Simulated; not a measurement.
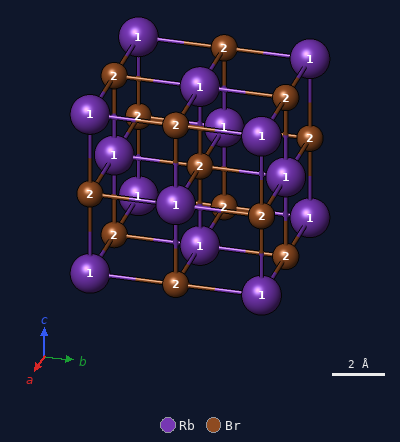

The structure as given in the input (ball-and-stick view of the cell 4 times as large as that of the calculation, set on its symmetry axes, seen at an oblique angle; atoms are numbered from 1 in the order of the input). An atom can appear more than once, as a periodic image. Near neighbours in the periodic cell (some may lie outside the picture): Rb has 6 Br at 3.46 Å; Br has 6 Rb at 3.46 Å.

## RbBr: single-point calculation

The run: single-point calculation of RbBr (Fm-3m, 2 atoms in the cell). Method and program: DFT, PBEsol, dispersion d3bj, plane waves, PAW, no spin polarisation.

The structure derives from an entry of the Crystallography Open Database. The geometry comes from this level: r2SCAN. It belongs to a series of runs on one base structure; here: hamiltonian.dispersion = d3bj. Figures and captions count atoms from 1; the log counts them from 0 in places.

### What the program printed
```
scf.n_extra_bands = 4 over 8 filled bands (N_el = 16.0): the run solves 12 bands
Engine: dft, aarch64-unknown-linux-gnu
Pseudopotentials: kind: paw
Pseudopotential: Rb, paw, valence charge 9, recommended cutoff 420 eV (normal), Rb.paw
Pseudopotential: Br, paw, valence charge 7, recommended cutoff 420 eV (normal), Br.paw
Functional definition: PBEsol
  exchange = pbesol_x
  correlation = pbesol_c
Crystal: 2 atoms, lattice volume = 82.903 Å³
Basis set: ecut = 420 eV, 1639 PW (Γ), exchange–correlation on 72×72×72 points (8 copies of the dense FFT grid, shifted against one another)
Bands: 12, of which v1, the nominal top of the filled ones, is band 8 counted from 1 (7 counted from 0)
Symmetry: 48 space group operations
Space group: Fm-3m (ITA 225), of the structure as read, at distance tolerance 4.4e-5 Å
k-points: 8 of 64
Non-local potential: Rb, projectors of the file, l = 0: 3, l = 1: 2, l = 2: 2
Non-local potential: Br, projectors of the file, l = 0: 2, l = 1: 2, l = 2: 2
PAW form: soft (Blöchl's): semilocal exchange-correlation on the pseudo side does not see the compensation charge
PAW frozen core: Rb, regenerated for the run's functional, and the local potential with it (the file was generated under x = pbe(κ = 0.804, μ = 0.2195149727645171), c = pbe(β = 0.06672455060314922))
PAW frozen core: Br, regenerated for the run's functional, and the local potential with it (the file was generated under x = pbe(κ = 0.804, μ = 0.2195149727645171), c = pbe(β = 0.06672455060314922))
PAW one-centre angular grid: Rb, 110 points (default); XC on 64 Gauss nodes
PAW one-centre angular grid: Br, 110 points (default); XC on 64 Gauss nodes
Initial density: superposition of atomic densities (neutral atoms: chi_scale 0, normalization atom), corrected by the library's trained network
Initial wavefunctions: pseudopotential atomic-orbital guess
Functional: x = pbesol(κ = 0.804, μ = 0.12345679012345678), c = pbesol(β = 0.046)
SCF iter   1: F=—  HF=-5957.349023 eV  |F-HF|=—  |Δ(HF+E_count)|=         —  Δρ=1.33e-3  dr2=2.16e-3  ethr=1.77e-3  ⟨swp⟩=5.9  Hψ=542  notcnv=0  defer=13
preconditioner: auto → none  [insulator: Δε(μ)=4.123 eV  Ē_g=13.168 eV  n_scr=14 (ndim 8)  ℏωp=15.3 eV  f_vac=0.087  ε∞_Penn≈2.3]
SCF iter   2: F=—  HF=-5957.348770 eV  |F-HF|=—  |Δ(HF+E_count)|=   2.53e-4  Δρ=5.83e-4  dr2=1.82e-4  ethr=1.35e-5  ⟨swp⟩=2.9  Hψ=241  notcnv=0  defer=16
SCF iter   3: F=—  HF=-5957.348831 eV  |F-HF|=—  |Δ(HF+E_count)|=   6.05e-5  Δρ=1.91e-4  dr2=1.91e-5  ethr=1.14e-6  ⟨swp⟩=2.4  Hψ=136  notcnv=0  defer=14
SCF iter   4: F=—  HF=-5957.348842 eV  |F-HF|=—  |Δ(HF+E_count)|=   1.17e-5  Δρ=9.27e-6  dr2=3.78e-8  ethr=1.19e-7  ⟨swp⟩=2.1  Hψ=140  notcnv=0  defer=13
iter 5 did not close the SCF: its close was put off for the readings that it lacked (scf_convergence_deferred on its scf_iter line)
SCF iter   5: F=-5957.348843 eV  HF=-5957.348843 eV  |F-HF|=9.35e-9  |Δ(HF+E_count)|=   1.54e-7  Δρ=3.33e-6  dr2=4.10e-9  ethr=2.36e-10  ⟨swp⟩=2.6  Hψ=180  notcnv=0  defer=13
SCF iter   6: F=-5957.348843 eV  HF=-5957.348843 eV  |F-HF|=1.82e-11  |Δ(HF+E_count)|=   1.14e-8  Δρ=4.77e-7  dr2=1.48e-10  ethr=2.56e-11  ⟨swp⟩=5.9  Hψ=551  notcnv=0
SCF 1 converged in 6 iterations: F = -5957.348843 eV  dr2 = 1.48e-10
  greatest PAW one-centre occupation: 0.973 electrons in one spin orbital (limit 2), on the Rb atom at site 0 (counted from 0), in its partial waves of l = 0
```

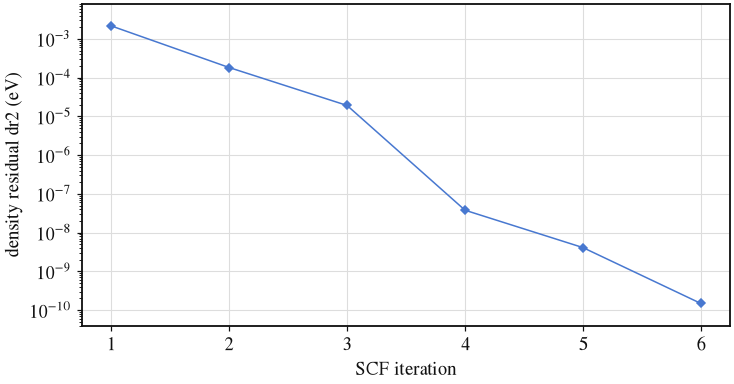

Convergence of the self-consistent field: density residual dr2 against the SCF iteration. The residual falls at every step.

```
SCF converged after 6 iterations
Free energy (F): -5957.348843 eV
Harris-Foulkes:  -5957.348843 eV  (|F-HF|=1.82e-11)
Internal energy: -5957.348843 eV  (E = F + TS)
E sigma→0 (E₀):  -5957.348843 eV
Fermi energy:    0.930413 eV
--- Per-component energies (eV) ---
  E_band       = -111.751157
  E_kinetic    = 326.768533
  E_local      = -812.461469  (includes V_loc(G=0)·N_el)
  E_nonlocal   = 245.083787
  E_hartree    = 209.781728
  E_xc         = -391.518410
  E_vxc        = -241.013209  (∫ρ·V_xc dr)
  E_paw        = -4772.007332  (= ΣΔE_a)
  E_vpaw       = -49.692208  (= ΣTr[D̂ρ^β])
  E_aug_tail   = -0.000001  (compensation charges beyond the density's cutoff)
  E_ewald      = -762.808843
  E_disp       = -0.402776  (pairwise vdW)
  E_core_change = 0.215941  (= ΣΔE_core)
  E_smearing   = -0.000000  (= −TS)
  E_closure    = 0.000000  (closes the sum)
  Σ components = -5957.348843   (vs F -5957.348843, Δ=0.00e0)
--- Forces (eV/Å), atoms counted from 1 ---
  atom   1  Rb    -0.00000000     0.00000000     0.00000000
  atom   2  Br     0.00000000    -0.00000000    -0.00000000
  max |Σ_I F_I| component: 4.57e-30 eV/Å
--- Stress (GPa, compression-positive) ---
       -1.249043      -0.000000       0.000000
        0.000000      -1.249043       0.000000
        0.000000       0.000000      -1.249043
  P = ⅓ Tr σ = -1.2490 GPa (-12.490 kbar)
--- Band table (eV; the first three rows and the last of 8) ---
  k-point 0: bands = ["-23.4887", "-11.2353", "-7.5677", "-7.5677", "-7.5677", "0.9304", "0.9304", "0.9304", "5.0790", "8.1328", "8.1328", "8.1328"]
  k-point 1: bands = ["-23.4846", "-11.2530", "-7.5715", "-7.5715", "-7.5489", "0.3829", "0.7556", "0.7556", "6.3270", "7.9599", "8.8364", "8.8364"]
  k-point 2: bands = ["-23.4805", "-11.2704", "-7.5752", "-7.5752", "-7.5304", "-0.0319", "0.5948", "0.5948", "7.5334", "8.4465", "10.2833", "10.2833"]
  k-point 7: bands = ["-23.4781", "-11.2091", "-7.6844", "-7.6844", "-7.5532", "0.4565", "0.5828", "0.5828", "7.8806", "7.8806", "8.9821", "9.3396"]
```

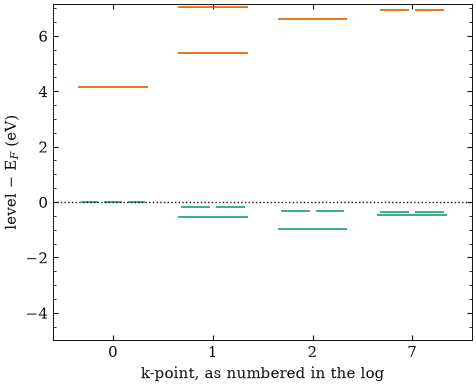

Kohn–Sham levels near the Fermi level (dotted) at the few k-points that the log prints; levels within 0.02 eV of each other stand side by side. Among these points the highest filled and lowest empty levels are 4.15 eV apart, which is the gap on the mesh.

This output came from the following input.

### The input
```yaml
crystal:
  lattice:
    - [0.0, 3.4608320474, 3.4608320474]
    - [3.4608320474, 0.0, 3.4608320474]
    - [3.4608320474, 3.4608320474, 0.0]
  atoms:
    - { symbol: Rb, position: [0.0, 0.0, 0.0] }
    - { symbol: Br, position: [0.5, 0.5, 0.5] }
kpoints:
  mp_grid: { grid: [4, 4, 4] }
hamiltonian:
  xc: pbesol
  dispersion: d3bj
scf:
  occupations: { method: fixed }
  n_extra_bands: 4
output:
  forces: true
  stress: true
  eigenvalues: true
```

Command:
```bash
dft run input.yaml --threads 4 --pin off --max-ram 3686MiB --backend cpu --events-out ev --progress --plain --runs-dir out
```

### Summary

```tsv
quantity	value
outcome	converged
space group (tolerance 0.01 Å)	Fm-3m (225)
electrons treated	16
free energy	−5957.3488 eV
Fermi energy	0.930 eV
gap on the k-point mesh	4.15 eV
pressure	−1.25 GPa
largest force (length of the vector)	under 0.001 eV/Å
hardware	4 threads of Arm Neoverse V2, 112 GiB of memory available, shared host
peak memory	0.3 GiB
```

Settings chosen away from the usual ones: hamiltonian.dispersion = d3bj.

Cost: the run behind this (2 atoms in its input) needed 0.36 s of wall time on 4 threads of Arm Neoverse V2. The machine was shared, so the time is rough. The program was a development build.
